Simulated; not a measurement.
**Quasiparticle gap of ZnAs2 (P2_1/c)**

Aim: the quasiparticle gap of ZnAs2 (P2_1/c), starting from r2SCAN.

Program: an electronic-structure code. Level of theory: r2SCAN, then G0W0 on it, plane waves, PAW. Results are calculated unless marked as measured.

**What was measured.**

- Gap 1.052 eV: direct gap from exciton series; exciton optical spectroscopy; bulk crystal (pure crystal, value quoted from earlier work) (quoted in “Excitons and Excitonic Molecules in Mixed Zn(P1-xAsx)2 Crystals”, 2001, arxiv:cond-mat/0103388).

- Gap 1.0384 eV: lowest-energy free exciton peak of the direct-gap bulk crystal (optical gap); optical exciton spectroscopy; bulk crystal (quoted in “Optical Properties and Structure of Most Stable Subnanometer (ZnAs2)n Clusters”, 2005, arxiv:cond-mat/0506679).

Most raw output is cut from this account.

## 1. The starting structure

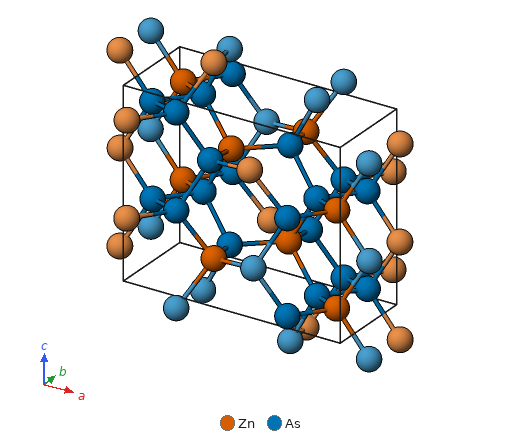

The starting structure, seen slightly off an axis (zinc orange, arsenic blue). Some periodic images of atoms are drawn too.

The cell and positions come from the Crystallography Open Database and are kept as given unless a step says otherwise. The default PAW set here is soft_2. Its files were made with PBE.

## 2. The r2SCAN band structure

Levels along a band path, at the cheap level, show where the edges lie and whether the meshes to come will hold them.

This step: DFT, r2SCAN, plane waves, PAW.

The input, input.yaml:

```yaml
crystal:
  lattice:
    - [9.287, 0.0, 0.0]
    - [0.0, 7.691, 0.0]
    - [-1.7036414537, 0.0, 7.8267302111]
  atoms:
    - { symbol: Zn, position: [0.3925, 0.0963, 0.2207] }
    - { symbol: Zn, position: [0.6075, 0.5963, 0.2793] }
    - { symbol: Zn, position: [0.6075, 0.9037, 0.7793] }
    - { symbol: Zn, position: [0.3925, 0.4037, 0.7207] }
    - { symbol: Zn, position: [0.0809, 0.7479, 0.3957] }
    - { symbol: Zn, position: [0.9191, 0.2479, 0.1043] }
    - { symbol: Zn, position: [0.9191, 0.2521, 0.6043] }
    - { symbol: Zn, position: [0.0809, 0.7521, 0.8957] }
    - { symbol: As, position: [0.2414, 0.4918, 0.4368] }
    - { symbol: As, position: [0.7586, 0.9918, 0.0632] }
    - { symbol: As, position: [0.7586, 0.5082, 0.5632] }
    - { symbol: As, position: [0.2414, 0.0082, 0.9368] }
    - { symbol: As, position: [0.3803, 0.4224, 0.2226] }
    - { symbol: As, position: [0.6197, 0.9224, 0.2774] }
    - { symbol: As, position: [0.6197, 0.5776, 0.7774] }
    - { symbol: As, position: [0.3803, 0.0776, 0.7226] }
    - { symbol: As, position: [0.0691, 0.2532, 0.3919] }
    - { symbol: As, position: [0.9309, 0.7532, 0.1081] }
    - { symbol: As, position: [0.9309, 0.7468, 0.6081] }
    - { symbol: As, position: [0.0691, 0.2468, 0.8919] }
    - { symbol: As, position: [0.2401, 0.013, 0.4345] }
    - { symbol: As, position: [0.7599, 0.513, 0.0655] }
    - { symbol: As, position: [0.7599, 0.987, 0.5655] }
    - { symbol: As, position: [0.2401, 0.487, 0.9345] }
kpoints:
  mp_grid: { grid: [4, 4, 4] }
  band_path:
    path:
      - [0.0, 0.0, 0.0]
      - [0.0, 0.5, 0.0]
      - [0.0, 0.5, 0.5]
      - [0.0, 0.0, 0.5]
      - [0.0, 0.0, 0.0]
      - [-0.5, 0.0, 0.5]
      - [-0.5, 0.5, 0.5]
      - [0.0, 0.5, 0.0]
      - [-0.5, 0.5, 0.0]
      - [-0.5, 0.0, 0.0]
      - [0.0, 0.0, 0.0]
    npoints: 10
hamiltonian:
  xc: r2scan
scf:
  occupations: { method: fermi_dirac, width: 0.02 }
  n_extra_bands: 12
output:
  eigenvalues: true
```

Started as:

```
$ dft run input.yaml --threads 32 --pin off --max-ram 129024MiB --backend cuda --events-out ev --progress --plain --runs-dir out --devices 1 --max-vram 157GiB  # rebuilt from the run's record
```

Run time: 5.2 s. Hardware: 1 × NVIDIA GB200 with 32 threads of Arm Neoverse V2, shared host; peak memory 1.9 GiB.

Numbers from this step:

```
filled bands         : 168
gap                  : 0.4954 eV
valence top at       : Γ
conduction bottom at : Γ
least direct gap     : 0.4954 eV
```

The gap is direct, at Γ.

Electronic bands along the path, in eV, zero at the top of the highest nominally filled band:

```
point  band 165  band 166  band 167  band 168  band 169  band 170  band 171  band 172
    Γ     -1.22     -0.51     -0.50      0.00      0.50      1.05      1.26      1.60
    Z     -0.82     -0.82     -0.11     -0.11      0.93      0.93      1.23      1.23
    D     -1.38     -1.38     -1.13     -1.13      1.64      1.64      1.64      1.64
    B     -1.25     -1.25     -1.02     -1.02      1.56      1.56      1.93      1.93
    Γ     -1.22     -0.51     -0.50      0.00      0.50      1.05      1.26      1.60
    A     -1.07     -1.07     -0.79     -0.79      1.25      1.25      1.62      1.62
    E     -1.20     -1.20     -0.98     -0.98      1.90      1.90      1.99      1.99
    Z     -0.82     -0.82     -0.11     -0.11      0.93      0.93      1.23      1.23
   C2     -1.14     -1.14     -0.34     -0.34      0.78      0.78      1.67      1.67
   Y2     -0.99     -0.88     -0.40     -0.38      0.66      0.98      1.09      1.33
    Γ     -1.22     -0.51     -0.50      0.00      0.50      1.05      1.26      1.60
```

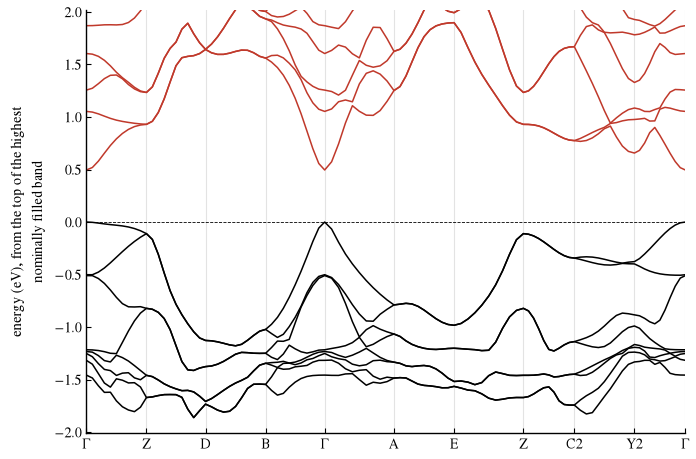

Electronic bands along the path; lines of filled and empty bands in two colours.

## 3. G0W0 on the 2×2×2 mesh

Now the one-shot GW correction: screening in the RPA, then the self-energy of the levels asked for. This step takes hard PAW files.

This step: G0W0 on r2SCAN, plane waves, PAW.

input.yaml, as its differences from that of step 2:

```diff
@@ -31,23 +31,13 @@
 kpoints:
-  mp_grid: { grid: [4, 4, 4] }
-  band_path:
-    path:
-      - [0.0, 0.0, 0.0]
-      - [0.0, 0.5, 0.0]
-      - [0.0, 0.5, 0.5]
-      - [0.0, 0.0, 0.5]
-      - [0.0, 0.0, 0.0]
-      - [-0.5, 0.0, 0.5]
-      - [-0.5, 0.5, 0.5]
-      - [0.0, 0.5, 0.0]
-      - [-0.5, 0.5, 0.0]
-      - [-0.5, 0.0, 0.0]
-      - [0.0, 0.0, 0.0]
-    npoints: 10
+  mp_grid: { grid: [2, 2, 2] }
 hamiltonian:
   xc: r2scan
+  pseudopotentials: { kind: paw, source: dft }
 scf:
-  occupations: { method: fermi_dirac, width: 0.02 }
-  n_extra_bands: 12
-output:
-  eigenvalues: true
+  occupations: { method: fixed }
+gw:
+  n_empty_bands: 5321
+  ecut_chi: 260.0
+  qp_bands: [v4, c4]
+  qp_kpoints: band_edges
+  screening: { model: contour_deformation }
```

Wall time 11 min (1 × NVIDIA GB200 with 32 threads); peak memory 54 GiB.

This step gave:

```yaml
bands_summed: 5521
rpa_eps_infinity_on_this_mesh_eigenvalues: 12.86, 14.10, 35.46
plane_waves_in_the_screening_matrix: 5331
q_points_in_the_mesh: 8
g0w0_gap_on_the_mesh: 0.8610 eV
k_of_the_valence_top: 0, 0, 0
k_of_the_conduction_bottom: 0, 0, 0
starting_gap_on_the_mesh: 0.4947 eV
z_at_the_valence_top: 0.7451
z_at_the_conduction_bottom: 0.7554
least_direct_g0w0_gap_on_the_computed_points: 0.8610 eV
```

The gap on the mesh goes from 0.49 eV to 0.86 eV, a correction of +0.37 eV. The program marks an edge row as in doubt. Between the two edge states, bare exchange in place of the xc potential would open the gap by 5.25 eV, and correlation takes back 4.88 eV.

Limits: finite bands, cutoff and mesh; no spin-orbit coupling; coarse k mesh. v1 is the top filled band, c1 the lowest empty one. Levels before and after the correction, in eV, zero at the valence-band top of each column:

```
           conduction bottom  valence top
Kohn-Sham               0.49         0.00
     G0W0               0.86         0.00
```

```
           level  occupation  energy (eV)
Kohn-Sham   Γ v4           2       -1.212
Kohn-Sham   Γ v3           2       -0.512
Kohn-Sham   Γ v2           2       -0.498
Kohn-Sham   Γ v1           2        0.000
Kohn-Sham   Γ c1           0        0.495
Kohn-Sham   Γ c2           0        1.052
Kohn-Sham   Γ c3           0        1.255
Kohn-Sham   Γ c4           0        1.607
     G0W0   Γ v4           2       -1.208
     G0W0   Γ v3           2       -0.520
     G0W0   Γ v2           2       -0.468
     G0W0   Γ v1           2        0.000
     G0W0   Γ c1           0        0.861
     G0W0   Γ c2           0        1.387
     G0W0   Γ c3           0        1.643
     G0W0   Γ c4           0        2.035
```

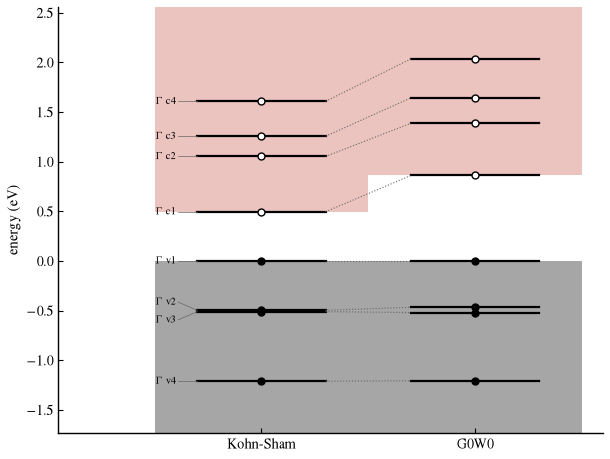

Levels before and after the correction. Shaded: valence and conduction bands. Filled marks are occupied levels, open marks empty ones.

Mean over the mesh in bins of 0.25 1/Å. The static inverse dielectric function, diagonal by length of q+G:

```
length of q+G (Å⁻¹)  static inverse dielectric function, diagonal
               0.35                                         0.145
               0.78                                         0.271
               1.50                                         0.506
               2.01                                         0.641
               2.75                                         0.778
               3.25                                         0.841
               4.01                                         0.911
               4.51                                         0.939
               5.25                                         0.964
               5.75                                         0.974
               6.50                                         0.983
               7.01                                         0.987
               7.75                                         0.992
               8.19                                         0.994
```

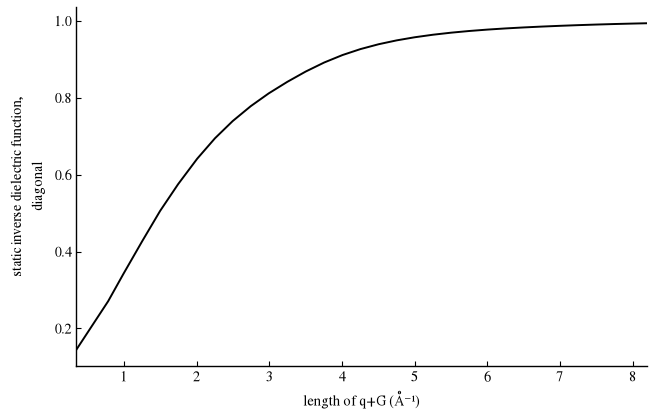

Static inverse dielectric function, diagonal against length of q+G.

How the two edges are built up, in eV (the quasiparticle level is the starting level plus Σx plus Σc less Vxc):

```
 run               edge  start      Σx     Σc     Vxc     Z    QP
G0W0        valence top   8.33  -17.41   1.23  -15.74  0.75  7.89
G0W0  conduction bottom   8.82   -9.70  -3.65  -13.29  0.76  8.75
```

## 4. What spin-orbit coupling does to the gap

The many-body steps leave out spin-orbit coupling, so its effect is taken from a two-component run, with twice the bands.

This step: DFT, r2SCAN with spin-orbit coupling, plane waves, PAW.

input.yaml, as its differences from that of step 3:

```diff
@@ -31,13 +31,23 @@
 kpoints:
-  mp_grid: { grid: [2, 2, 2] }
+  mp_grid: { grid: [4, 4, 4] }
+  band_path:
+    path:
+      - [0.0, 0.0, 0.0]
+      - [0.0, 0.5, 0.0]
+      - [0.0, 0.5, 0.5]
+      - [0.0, 0.0, 0.5]
+      - [-0.5, 0.0, 0.5]
+      - [-0.5, 0.5, 0.5]
+      - [-0.5, 0.5, 0.0]
+      - [-0.5, 0.0, 0.0]
+    npoints: 1
 hamiltonian:
   xc: r2scan
-  pseudopotentials: { kind: paw, source: dft }
 scf:
-  occupations: { method: fixed }
-gw:
-  n_empty_bands: 5321
-  ecut_chi: 260.0
-  qp_bands: [v4, c4]
-  qp_kpoints: band_edges
-  screening: { model: contour_deformation }
+  occupations: { method: fermi_dirac, width: 0.02 }
+  n_extra_bands: 24
+magnetization:
+  noncollinear: true
+  spin_orbit: true
+output:
+  eigenvalues: true
```

Elapsed: 13 s, on 1 × NVIDIA GB200 with 32 threads; peak memory 5.2 GiB.

This step gave:

```
gap                  : 0.4841 eV
valence top at       : Γ
conduction bottom at : Γ
least direct gap     : 0.4841 eV
```

The gap stands −0.01 eV against r2SCAN.

With spin-orbit coupling the r2SCAN gap goes from 0.495 eV to 0.484 eV, a change of −0.011 eV, read at the same corners and edge points and on the mesh. Added to the G0W0 gap, 0.861 eV, it gives 0.850 eV.

## 5. Results

```yaml
r2scan_gap: 0.50 eV, direct
g0w0_gap_on_the_mesh: 0.86 eV, from k = Γ to k = Γ
with_the_spin_orbit_change: 0.85 eV
gw_settings: 2×2×2 mesh, 5321 empty bands, screening to 260 eV, hard PAW files
known_limits: not at the basis limit; coarse k mesh
```

The correction moves the gap on the mesh from 0.49 eV to 0.86 eV (+0.37 eV): the valence edge shifts by −0.44 eV and the conduction edge by −0.07 eV on the run's own scale. Z is 0.75 and 0.76 at the edges, as usual for well-defined quasiparticles. The GW step took 11 min, about 122 times the 5.2 s of the r2SCAN step. Bands and cutoff are finite, so the gap is not at the basis limit. The miss can reach some tenths of an eV and take either sign; the mesh is an error of its own. Against experiment, by G0W0@r2SCAN with the spin-orbit change: the direct gap of 0.85 eV lies −0.20 eV from the measured 1.052 eV (electronic, quoted 2001); the direct gap of 0.85 eV lies −0.19 eV from the measured 1.0384 eV (exciton, quoted 2005). An exciton line or allowed optical edge lies below the quasiparticle gap by the binding energy; a forbidden edge can push the onset above it. The calculation has static nuclei and no excitons; a measured gap holds zero-point and thermal motion, which mostly lowers it. The 2×2×2 mesh is coarse for this cell (its supercell is 15 Å along the shortest edge). The RPA ε∞ on it, from the r2SCAN start, is 12.86, 14.10 and 35.46; such meshes misread the long-range screening, most where the gap is narrow. The program marks a band-edge row as in doubt, so the gap is less sure than its digits.

[Paths, hosts, dates, memory and timing lines, banners, echoed tables and standing remarks are left out of the program output.]

[Logs are printed without paths, hosts, clocks, repeated set-up lines and the standing remarks that a program may print on its own settings, such as how far it seeks lower states.]

[Runs of the session that timed out or met a known fault of the program may be left out.]

[Cells called generated may have been cut or substituted from an entry of the Crystallography Open Database or the Materials Project.]

[Hosts, paths, dates, database ids (printed as entryN), source tags and the programs' standing remarks are cut or masked in the printed files.]
